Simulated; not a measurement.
# The vacancy V_Cl in SrClF (P4/nmm) at charge 0, part 2 of 2

One charge state (0) of a vacancy in SrClF (P4/nmm), run in a cell of 24 host atoms with 1 Cl taken out.

Plane-wave PAW DFT, LDA; relaxation and single points of a defect supercell.

So far: Set-up; Geometry, LDA.

**3. Single point on the relaxed structure**

Level of this step: plane-wave PAW DFT, LDA; single point of a neutral defect supercell on the structure relaxed with LDA.

The relaxed structure is kept and the sampling changed to a 2×2×2 shifted mesh. This run also reports how far each state near the gap is spread, and the spin density at the nuclei.

The sampling is now a 2×2×2 shifted mesh.

The input, q0_M1.point/input.yaml:

```yaml
crystal:
  checkpoint: "../q0_M1.relax_smeared.run"
  host: checkpoint
basis:
  ecutwfc: 420
  xc_grid: 2
hamiltonian:
  xc: lda
kpoints:
  mp_grid: { grid: [2, 2, 2], shift: [0.5, 0.5, 0.5] }
magnetization:
  spin_polarized: true
  initial_magnetization: 1
  spin_locking: { lock_magnetization: hard }
scf:
  occupations: { method: fermi_dirac, width: 0.01 }
  max_iter: 100
output:
  forces: true
  eigenvalues: true
  charged_corrections:
    epsilon: [3.08, 3.08, 3.02]
    static_epsilon: [7.75, 7.75, 7.61]
    defect_position: [0.321948, 0.571948, 0.25]
  eigenstates: { localisation: true }
  populations: true
  efg: {}
  band_densities: [{ bands: [v1, v1] }, { bands: [c1, c1] }]
  write_density: true
  write_potential: true
  volumetric_format: npy
checkpoint:
  write: "../q0_M1.point.run"
  compress: false
  write_wavefunctions: false
  write_every: 100000
```

Launch:

```sh
$ dft run input.yaml --threads 4 --pin off --max-ram 7536MiB --backend cpu --events-out ev --progress --plain --runs-dir out
```

Numbers of over 12 decimals in the logs are rounded to 6 here.

Output:

```text
[...]
crystal.checkpoint: the structure is that of <dir>, a `relax` run, at its step 5: its result, under lda at a charge of 0 e; 23 atoms read, 0 with a starting moment; no density is read with it (checkpoint.read); crystal.structure_sha256 for this input is
Sr: output.efg is read without spin–orbit coupling, which moves field gradients at and beside such atoms by some per cent and up to a factor of two; PAW files take it under magnetization.noncollinear and magnetization.spin_orbit
[...]
Crystal: 23 atoms, lattice volume = 439.038 Å³
Basis set: ecut = 420 eV, 8603 PW (Γ), exchange–correlation on 120×120×120 points (8 copies of the dense FFT grid, shifted against one another)
Bands: 116, of which v1, the nominal top of the filled ones, is band 93 counted from 1 (92 counted from 0)
Symmetry: 1 space group operations
[...]
k-points: 4 of 8 (time reversal used)
[...]
Starting moments: Σ|m| = 1 μB on 23 of 23 sites
[...]
SCF iter   1: F=—  HF=-41297.428561 eV  |F-HF|=—  |Δ(HF+E_count)|=         —  Δρ=8.63e-2 (↑8.63e-2 ↓8.44e-2)  dr2=1.29e2  dr2_m=3.82e-2  M=1.000 μB ∫|m|=1.018 μB  β_m=0.30  ethr=3.10e-3  ⟨swp⟩=10.8  Hψ=5686  notcnv=0  defer=36
[...]
SCF iter  11: F=-41266.519044 eV  HF=-41266.519044 eV  |F-HF|=6.22e-8  |Δ(HF+E_count)|=   2.38e-9  Δρ=2.59e-6 (↑2.53e-6 ↓2.59e-6)  dr2=7.22e-8  dr2_m=1.82e-11  M=1.000 μB ∫|m|=1.007 μB  ethr=5.41e-11  ⟨swp⟩=22.6  Hψ=9453  notcnv=0
SCF 1 converged in 11 iterations: F = -41266.519044 eV  dr2 = 7.22e-8
[...]
SCF converged after 11 iterations
[...]
Magnetization: 1.0000 μB (93.0000 up, 92.0000 down)
Absolute magnetization: 1.0057 μB (∫|ρ↑−ρ↓|, with the PAW one-centre terms)
[...]
Per-site moments (μB) at R_I (Å): [(0.014870, 1.002438), (0.014864, 1.002387), (0.014855, 1.002374), [... 20 left out ...]
Free energy (F): -41266.519044 eV
[...]
Internal energy: -41266.519044 eV  (E = F + TS)
E sigma→0 (E₀):  -41266.519044 eV
Fermi energy:    9.722251 (↑ 10.005084, ↓ 7.262621) eV
[...]
--- Forces (eV/Å), atoms counted from 1 ---
  atom   1  Sr     0.08490058     0.08511554    -0.02819022
  atom   2  Sr    -0.08573053     0.08440714    -0.02807726
  atom   3  Sr     0.08448518    -0.08459339    -0.02887922
  atom   4  Sr    -0.08441652    -0.08426330    -0.02872864
  atom   5  Sr    -0.00053130    -0.00088385     0.07864878
  [... 6 atoms left out ...]
  atom  12  Cl    -0.02975143     0.02887212    -0.03719456
  [... 4 atoms left out ...]
  atom  17  F      0.00040274    -0.08687797     0.06321207
  [... 1 atom left out ...]
  atom  19  F     -0.00047871     0.08777084     0.06337047
  [... 2 atoms left out ...]
  atom  22  F      0.08740276     0.00007061     0.06329494
  atom  23  F     -0.08782399    -0.00001024     0.06356161
  max |Σ_I F_I| component: 1.81e-5 eV/Å
--- PAW observables at the nuclei: V_zz in 10²¹ V/m², potentials from the cell's mean, atoms counted from 1 ---
  atom   1  Sr V_zz =    +0.955840   η = 0.3176   by run symmetry: allowed
            electrostatic potential = -5509.129937 V   contact ρ = 399263.365130 e/Å³   contact ρ_s (e/Å³): all electrons +0.945545, valence +0.938893
  atom   2  Sr V_zz =    +0.956256   η = 0.3179   by run symmetry: allowed
[...]
atom   3  Sr V_zz =    +0.957648   η = 0.3171   by run symmetry: allowed
[...]
atom   4  Sr V_zz =    +0.959685   η = 0.3137   by run symmetry: allowed
[...]
atom   5  Sr V_zz =    +2.251664   η = 0.0024   by run symmetry: allowed
[...]
atom  12  Cl V_zz =    -1.703068   η = 0.3795   by run symmetry: allowed
[...]
atom  17  F  V_zz =    +0.670034   η = 0.0493   by run symmetry: allowed
[...]
atom  19  F  V_zz =    +0.667412   η = 0.0578   by run symmetry: allowed
[...]
atom  22  F  V_zz =    +0.669751   η = 0.0572   by run symmetry: allowed
[...]
atom  23  F  V_zz =    +0.670299   η = 0.0547   by run symmetry: allowed
[...]
--- Band table (eV; the first three rows and the last of 8) ---
[...]
[... further k-points left out ...]
--- Löwdin populations: 23 sites ---
  site symbol       q [e]    m [muB]
     0     Sr      8.3816     0.0821
     1     Sr      8.3816     0.0820
     2     Sr      8.3816     0.0820
     3     Sr      8.3815     0.0820
     4     Sr      8.3953     0.0933
  [... 6 atoms left out ...]
    11     Cl      7.6827     0.0071
  [... 4 atoms left out ...]
    16      F      7.7660     0.0048
  [... 1 atom left out ...]
    18      F      7.7659     0.0048
  [... 2 atoms left out ...]
    21      F      7.7659     0.0048
    22      F      7.7660     0.0048
  spilling = 0.011632 (of n_electrons = 185.000000)
--- Band densities, each state counted as filled ---
  window                                       electrons  max residual (eV)  cut levels
  bands: [v1, v1]                    1.000000 + 1.000000             3.5e-4           0
  bands: [c1, c1]                    1.000000 + 1.000000             3.2e-4           2
```

It took 19 s on 4 threads of Intel Xeon Platinum 8488C (Sapphire Rapids), shared host; peak memory 1.4 GiB; 68 s of CPU time.

In the SCF lines HF is the Harris–Foulkes energy and dr2 the Hartree energy of the density residual, in eV; the loop may stop once dr2 is under the threshold and the program's other checks hold. Hψ counts applications of the Hamiltonian.

Under LDA at a 2×2×2 shifted mesh the largest force component on this structure is 0.09 eV/Å.

From eigenstates.tsv, first k-point; energies on the run's zero. The participation number counts the atoms that a state is spread over, of 23; bands count from 0.

```tsv
spin	band	energy (eV)	occupation	participation	largest share on	share
down	86	4.295	1.00	7.9	Cl11	0.18
down	87	4.420	1.00	7.7	Cl10	0.25
down	88	4.433	1.00	6.5	Cl9	0.23
down	89	4.439	1.00	6.2	Cl9	0.24
down	90	4.444	1.00	6.1	Cl11	0.32
down	91	4.445	1.00	6.1	Cl9	0.32
down	92	10.296	0.00	12.6	Sr5	0.13
down	93	11.777	0.00	13.1	Sr2	0.13
down	94	11.777	0.00	13.1	Sr1	0.13
down	95	12.124	0.00	13.6	Sr5	0.18
down	96	12.338	0.00	16.7	Sr5	0.11
up	87	4.414	1.00	7.6	Cl10	0.25
up	88	4.428	1.00	6.3	Cl9	0.24
up	89	4.429	1.00	6.4	Cl9	0.23
up	90	4.439	1.00	6.1	Cl11	0.32
up	91	4.439	1.00	6.1	Cl9	0.32
up	92	9.475	1.00	12.3	Sr5	0.13
up	93	11.430	0.00	12.1	Sr2	0.15
up	94	11.430	0.00	12.1	Sr1	0.15
up	95	11.913	0.00	11.7	Sr5	0.22
up	96	12.321	0.00	16.4	Sr5	0.12
up	97	12.332	0.00	17.5	Sr6	0.12
```

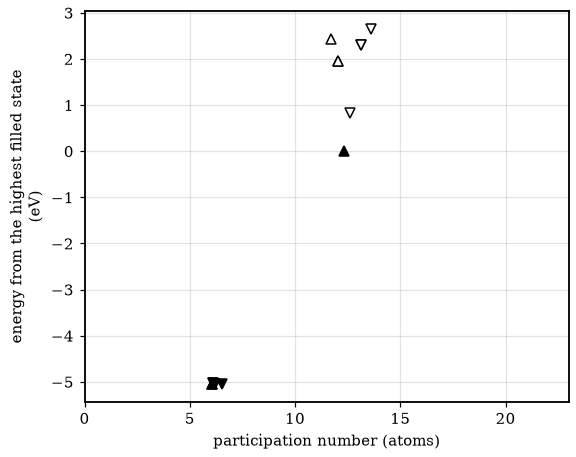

States next to the filling edge at the first k-point: energy against spread. Filled marks are occupied, open marks empty; triangles up and down are the spins.

Under LDA at the first k-point of a 2×2×2 shifted mesh, the highest filled state is spin up, spread over 12 of 23 atoms, and the lowest empty one, 0.82 eV above it, is spin down, spread over 13 of 23 atoms.

Valence electrons by atom (Löwdin), nearest atoms first, with the excess over far atoms of the same element, which can also hold differences between inequivalent host sites (the log counts sites from 0):

```tsv
atom	distance from the centre (Å)	electrons	excess
Sr5	3.00	8.395	0.061
Sr3	3.03	8.382	0.047
Sr4	3.03	8.382	0.047
Sr1	3.04	8.382	0.047
Sr2	3.05	8.382	0.047
F19	3.10	7.766	-0.001
F23	3.10	7.766	-0.001
F22	3.11	7.766	-0.001
```

The atoms' spheres hold 0.15 of the 1 μB, none over 0.02 μB.

Contact couplings A = (2/3) μ0 ge μB gN μN ρs / (2S h), for each element's most abundant magnetic isotope:

```tsv
atom	isotope	distance from the centre (Å)	contact spin density (e/Å³)	A (MHz)
F19	19F	3.10	0.103	64.0
F17	19F	3.11	0.103	63.9
F23	19F	3.10	0.103	63.9
F22	19F	3.11	0.103	63.9
Sr1	87Sr	3.04	0.946	-27.2
Sr2	87Sr	3.05	0.945	-27.2
Sr3	87Sr	3.03	0.944	-27.2
Sr4	87Sr	3.03	0.944	-27.2
Sr5	87Sr	3.00	0.732	-21.1
F16	19F	4.82	0.0296	18.5
```

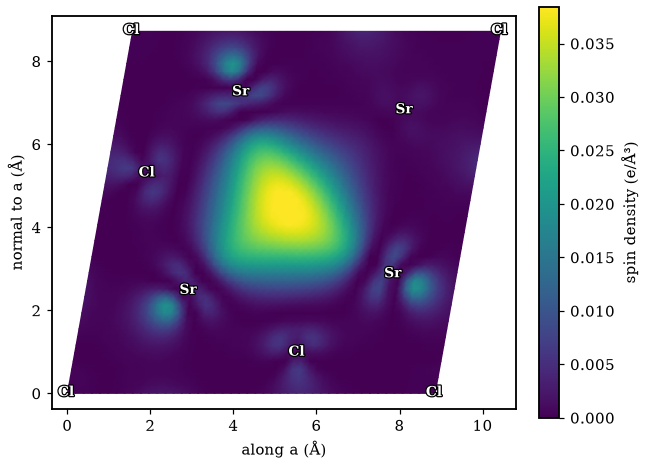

Spin density in the ab plane at fractional z = 0.250, through the centre, with atoms of Sr and Cl within 0.45 Å of it.

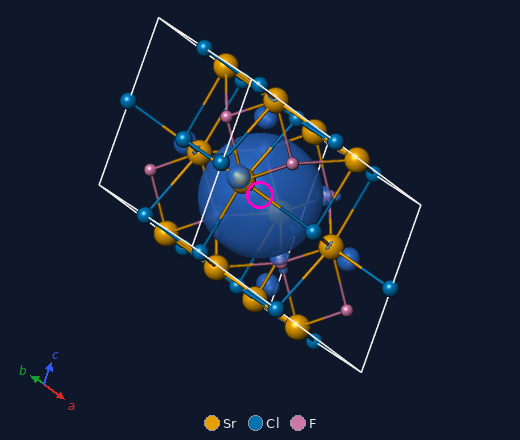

Surface of spin density = 0.0081 e/Å³, which holds about 70 % of the integral of its size. A ring marks the centre wherever it is empty.

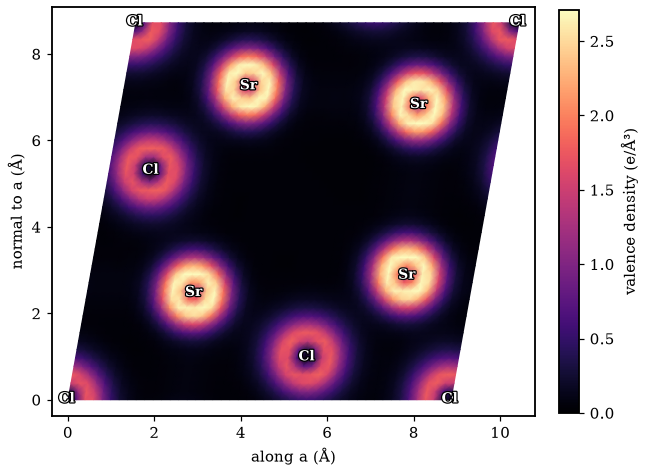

Valence density in the ab plane at fractional z = 0.250, through the centre, with atoms of Sr and Cl within 0.45 Å of it. It is the smooth field of the valence electrons, not physical close to the nuclei.

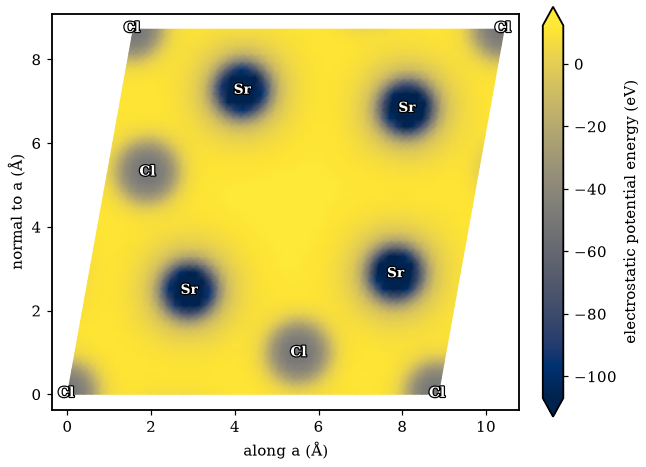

Electrostatic potential energy in the ab plane at fractional z = 0.250, through the centre, with atoms of Sr and Cl within 0.45 Å of it. With pseudopotentials it is smooth inside the atoms' cores, unlike the true potential.

**4. Summary of results**

```yaml
charge: 0
total_moment: 1.00 μB, locked in the input
energy_gained_in_the_first_finished_relaxation_of_this_state_as_set_up: 0.38 eV, from the randomly displaced start
largest_displacement_from_the_ideal_sites: 0.03 Å
atoms_nearest_to_the_centre: Sr 3.00, Sr 3.03, Sr 3.03, Sr 3.04, Sr 3.05, F 3.10, F 3.10, F 3.11, F 3.11 Å
highest_filled_state_at_the_first_k_point: spin up, spread over 12 of 23 atoms
lowest_empty_state_at_the_first_k_point: 0.82 eV above it, spin down, spread over 13 of 23 atoms
largest_contact_hyperfine_coupling: 64 MHz (19F, F19)
```

At charge 0 the cell relaxes by 0.38 eV from its start (a figure that depends in part on that start) in its first finished relaxation; after the last one (LDA) atoms stand up to 0.03 Å from the ideal sites; at the first k-point the highest filled state is spread over 12 of 23 atoms and the lowest empty one lies 0.82 eV above it. place-levels (LDA) holds charge 0 at 1 μB. The energy fell by 0.378 eV from the randomly displaced start; against the sites as typed, Cl13 ends farthest off, by 0.03 Å, once the mean shift is taken out. What this leaves open: the images are only 8.0 Å apart; LDA makes the gap too small and tends to spread out bound carriers.

[Logs are printed without paths, hosts, clocks, repeated set-up lines and the standing remarks that a program may print on its own settings, such as how far it seeks lower states.]

[Hosts, paths, dates, database ids (printed as entryN), source tags and the programs' standing remarks are cut or masked in the printed files.]

[A defect's name tells the site on which it was built; relaxed atoms can leave that site.]

[For some hosts the program warned that the k-mesh of the response run may be too coarse for force constants and the static dielectric constant; such warnings are not shown here.]
